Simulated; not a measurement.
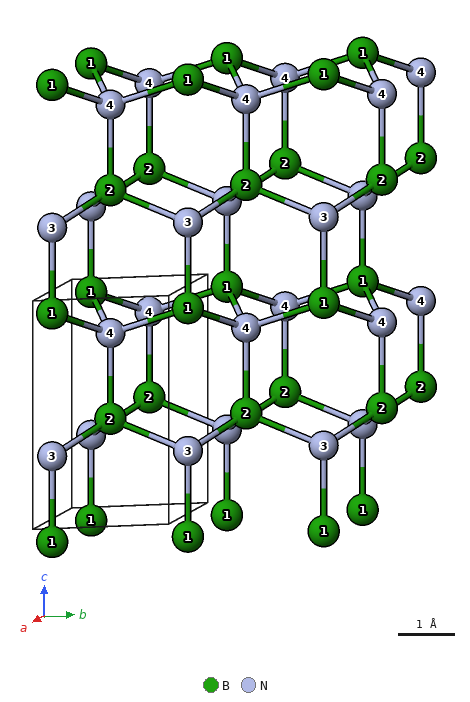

Fig. 1: The input geometry (ball-and-stick view of the cell of the calculation, repeated 2 × 3 × 2, seen slightly off an axis; atoms are numbered from 1 in the order of the input). Near neighbours in the crystal (not all of them lie inside the picture): B has 4 N at 1.56 to 1.57 Å; N has 4 B at 1.56 to 1.57 Å.

# Run report: BN, single-point calculation

BN (P6₃mc, 4 atoms in the cell), computed with DFT PBE, scalar-relativistic, plane waves, PAW, no spin polarisation.

The structure derives from an entry of the Crystallography Open Database. It belongs to a series of runs on one base structure; here: bands on a fine mesh, Fermi surface. Figures and captions count atoms from 1; the log counts them from 0 in places.

## Input file
```yaml
crystal:
  lattice:
    - [2.5359989868, 0.0, 0.0]
    - [-1.2679994934, 2.1962395465, 0.0]
    - [0.0, 0.0, 4.1989986263]
  atoms:
    - { symbol: B, position: [0.6666666667, 0.3333333333, 0.0] }
    - { symbol: B, position: [0.3333333333, 0.6666666667, 0.5] }
    - { symbol: "N", position: [0.6666666667, 0.3333333333, 0.375] }
    - { symbol: "N", position: [0.3333333333, 0.6666666667, 0.875] }
basis:
  ecutwfc: 420
  ecutrho_ratio: 4
kpoints:
  mp_grid: { grid: [16, 16, 8] }
hamiltonian:
  xc: pbe
scf:
  occupations: { method: gaussian, width: 0.05 }
output:
  forces: true
  stress: true
  eigenvalues: true
  eigenstates:
    nscf_kmesh: { grid: [20, 20, 10] }
    de_dk: true
    e_range: [-2.5, 7.796435316469]
  write_density: true
  write_potential: true
  elf: true
  volumetric_format: npy
```

Launched with:
```bash
dft run input.yaml --threads 4 --pin off --max-ram 9216MiB --backend cpu --events-out ev --progress --plain --runs-dir out
```

## The program's output
```
Engine: dft, aarch64-unknown-linux-gnu
Pseudopotentials: kind: paw
Pseudopotential: B, paw, valence charge 3, recommended cutoff 420 eV (normal), B.paw
Pseudopotential: N, paw, valence charge 5, recommended cutoff 420 eV (normal), N.paw
Functional definition: PBE
  parameter kappa = 0.804
  parameter beta = 0.06672455060314922
  exchange = pbe_x(kappa = kappa, mu = beta*pi^2/3)
  correlation = pbe_c(beta = beta)
Crystal: 4 atoms, lattice volume = 23.387 Å³
Basis set: ecut = 420 eV, 465 PW (Γ), exchange–correlation on 36×36×60 points (8 copies of the dense FFT grid, shifted against one another)
Bands: 12, of which v1, the nominal top of the filled ones, is band 8 counted from 1 (7 counted from 0)
Symmetry: 12 space group operations
Space group: P63mc (ITA 186), of the structure as read, at distance tolerance 2.9e-5 Å
k-points: 150 of 2048 (time reversal used)
Non-local potential: B, projectors of the file, l = 0: 2, l = 1: 2, l = 2: 1
Non-local potential: N, projectors of the file, l = 0: 2, l = 1: 2, l = 2: 1
PAW form: soft (Blöchl's): semilocal exchange-correlation on the pseudo side does not see the compensation charge
PAW one-centre angular grid: B, 110 points (default); XC on 64 Gauss nodes
PAW one-centre angular grid: N, 110 points (default); XC on 64 Gauss nodes
Initial density: superposition of atomic densities (neutral atoms: chi_scale 0, normalization atom), corrected by the library's trained network
Initial wavefunctions: pseudopotential atomic-orbital guess
Functional: x = pbe(κ = 0.804, μ = 0.2195149727645171), c = pbe(β = 0.06672455060314922)
SCF iter   1: F=—  HF=-1084.470415 eV  |F-HF|=—  |Δ(HF+E_count)|=         —  Δρ=2.98e-3  dr2=1.06e-3  ethr=1.77e-3  ⟨swp⟩=5.5  Hψ=9678  notcnv=0
preconditioner: auto → none  [insulator: Δε(μ)=5.278 eV  Ē_g=17.752 eV  σ=0.050 eV  W_gap=1.00  n_scr=2 (ndim 8)  ℏωp=30.7 eV  f_vac=0.000  D(μ)=0.00/eV (n_scr^D=0)  ε∞_Penn≈4.0]
SCF iter   2: F=—  HF=-1084.470593 eV  |F-HF|=—  |Δ(HF+E_count)|=   1.78e-4  Δρ=1.05e-3  dr2=1.25e-4  ethr=6.65e-6  ⟨swp⟩=2.4  Hψ=4114  notcnv=0
SCF iter   3: F=—  HF=-1084.470716 eV  |F-HF|=—  |Δ(HF+E_count)|=   1.23e-4  Δρ=5.14e-4  dr2=1.83e-5  ethr=7.84e-7  ⟨swp⟩=2.9  Hψ=3245  notcnv=0
SCF iter   4: F=—  HF=-1084.470770 eV  |F-HF|=—  |Δ(HF+E_count)|=   5.43e-5  Δρ=8.74e-5  dr2=5.91e-7  ethr=1.15e-7  ⟨swp⟩=2.2  Hψ=2904  notcnv=0
SCF iter   5: F=—  HF=-1084.470772 eV  |F-HF|=—  |Δ(HF+E_count)|=   2.26e-6  Δρ=9.73e-6  dr2=7.36e-9  ethr=3.69e-9  ⟨swp⟩=2.1  Hψ=2982  notcnv=0
SCF iter   6: F=—  HF=-1084.470772 eV  |F-HF|=—  |Δ(HF+E_count)|=   2.39e-8  Δρ=9.27e-7  dr2=7.97e-11  ethr=4.60e-11  ⟨swp⟩=2.0  Hψ=2917  notcnv=0
SCF iter   7: F=-1084.470772 eV  HF=-1084.470772 eV  |F-HF|=2.27e-13  |Δ(HF+E_count)|=  2.22e-10  Δρ=8.57e-8  dr2=6.95e-13  ethr=1.00e-12  ⟨swp⟩=5.5  Hψ=7360  notcnv=0
SCF 1 converged in 7 iterations: F = -1084.470772 eV  dr2 = 6.95e-13
  greatest PAW one-centre occupation: 0.789 electrons in one spin orbital (limit 2), on the N atom at site 3 (counted from 0), in its partial waves of l = 0
```

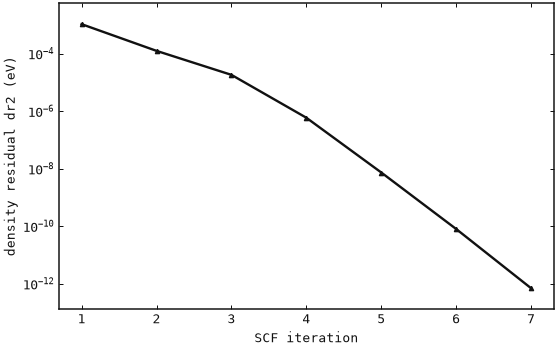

Fig. 2: Convergence of the self-consistent field: density residual dr2 against the SCF iteration. The residual falls at every step.

```
NSCF: frozen V_eff on 264 k-points
SCF converged after 7 iterations
Free energy (F): -1084.470772 eV
Harris-Foulkes:  -1084.470772 eV  (|F-HF|=2.27e-13)
Internal energy: -1084.470772 eV  (E = F + TS)
E sigma→0 (E₀):  -1084.470772 eV
Fermi energy:    14.141901 eV
--- Per-component energies (eV) ---
  E_band       = 54.695584
  E_kinetic    = 372.608677
  E_local      = -350.527608  (includes V_loc(G=0)·N_el)
  E_nonlocal   = 113.399236
  E_hartree    = 98.591849
  E_xc         = -187.254768
  E_vxc        = -232.937664  (∫ρ·V_xc dr)
  E_paw        = -413.031721  (= ΣΔE_a)
  E_vpaw       = -45.030950  (= ΣTr[D̂ρ^β])
  E_aug_tail   = 0.000204  (compensation charges beyond the density's cutoff)
  E_ewald      = -718.256641
  E_smearing   = -0.000000  (= −TS)
  E_closure    = -0.000000  (closes the sum)
  Σ components = -1084.470772   (vs F -1084.470772, Δ=0.00e0)
--- Forces (eV/Å), atoms counted from 1 ---
  atom   1  B     -0.00000000     0.00000000     0.05538005
  atom   2  B     -0.00000000    -0.00000000     0.05538005
  atom   3  N     -0.00000000    -0.00000000    -0.05538043
  atom   4  N     -0.00000000     0.00000000    -0.05538043
  max |Σ_I F_I| component: 7.59e-7 eV/Å
--- Stress (GPa, compression-positive) ---
        8.360564      -0.000000       0.000000
        0.000000       8.360564       0.000000
        0.000000       0.000000       7.213900
  P = ⅓ Tr σ = 7.9783 GPa (79.783 kbar)
--- Band table (eV; the first three rows and the last of 150) ---
  k-point 0: bands = ["-9.0243", "-4.8284", "0.4876", "9.3606", "9.3606", "11.2472", "11.4939", "11.4939", "19.9482", "19.9482", "20.1246", "21.1760"]
  k-point 1: bands = ["-8.9299", "-5.1738", "1.0004", "9.4273", "9.4273", "10.7191", "11.3927", "11.3927", "20.0618", "20.0618", "20.3617", "21.1714"]
  k-point 2: bands = ["-8.6489", "-5.9409", "2.2626", "9.3753", "9.6221", "9.6221", "11.1155", "11.1155", "20.3870", "20.3870", "20.7789", "21.1591"]
  k-point 149: bands = ["-3.5509", "-3.5509", "2.5424", "2.5424", "3.8501", "3.8501", "8.4286", "8.4286", "20.7524", "20.7524", "21.9102", "21.9102"]
--- Fermi surface from the table of eigenstates not read: on its mesh, or on one of the eight of every second point, the electrons fill whole bands (an insulator's do; a metal wants a denser output.eigenstates.nscf_kmesh) ---
```

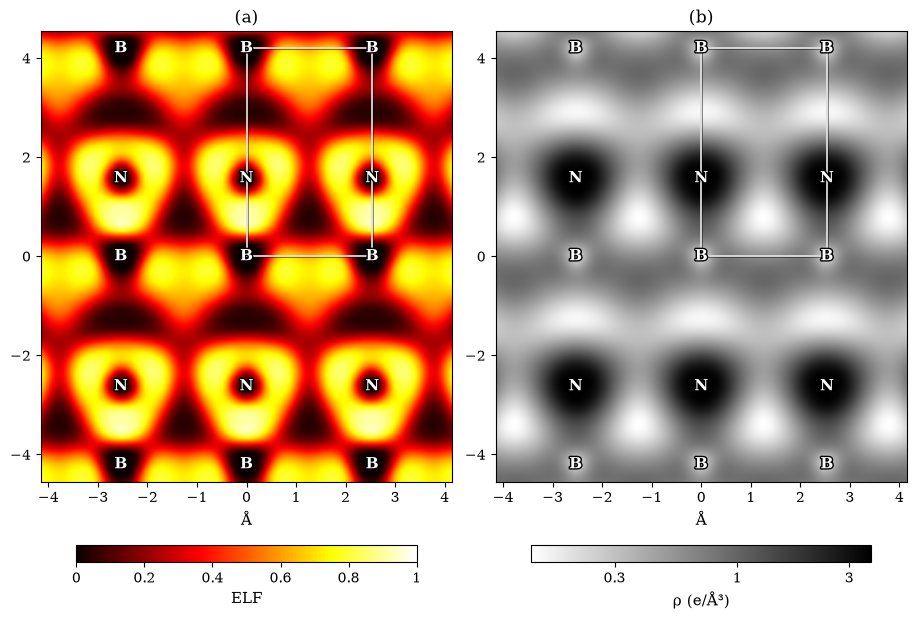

Fig. 3: (a) ELF; (b) valence pseudo-density on the (010) plane of the conventional cell. Atoms in the plane: B and N. B–N (1.57 Å): the density is about 1.4 e/Å³ at the midpoint; the ELF peaks at about 0.95 between the atoms, which marks a polar covalent bond. Away from the nuclei the density in this plane falls to 0.13 e/Å³ at its lowest. Core electrons are frozen (PAW), so the fields are smoothed inside the atomic spheres.

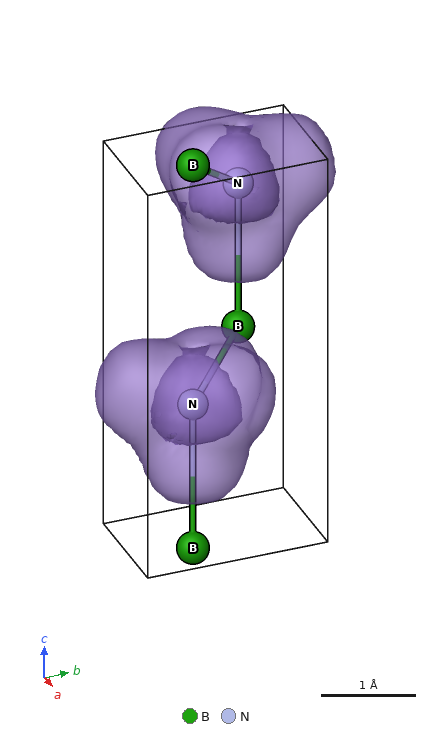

Fig. 4: Isosurface of the ELF at 0.7 (purple), seen slightly off an axis. Core shells and regions of very low density are left out. Sticks mark near contacts. The outline is the cell set on symmetry axes. Values along the shortest contacts: B–N (1.56 Å): the ELF peaks at about 0.95 between the atoms (a polar covalent bond).

## Summary

- outcome: converged
- space group (tolerance 0.01 Å): P6₃mc (186)
- electrons treated: 16
- free energy: −1084.4708 eV
- Fermi energy: 14.142 eV
- gap on the k-point mesh: 5.30 eV
- pressure: 7.98 GPa
- largest force (length of the vector): 0.055 eV/Å
- hardware: 4 threads of Arm Neoverse V1, 24 GiB of memory available, shared host
- wall time: 3 s (CPU time 11 s)
- peak memory: 0.35 GiB

## Notes

The cell is under a pressure of 8.0 GPa at this level, so it is not at its equilibrium volume.
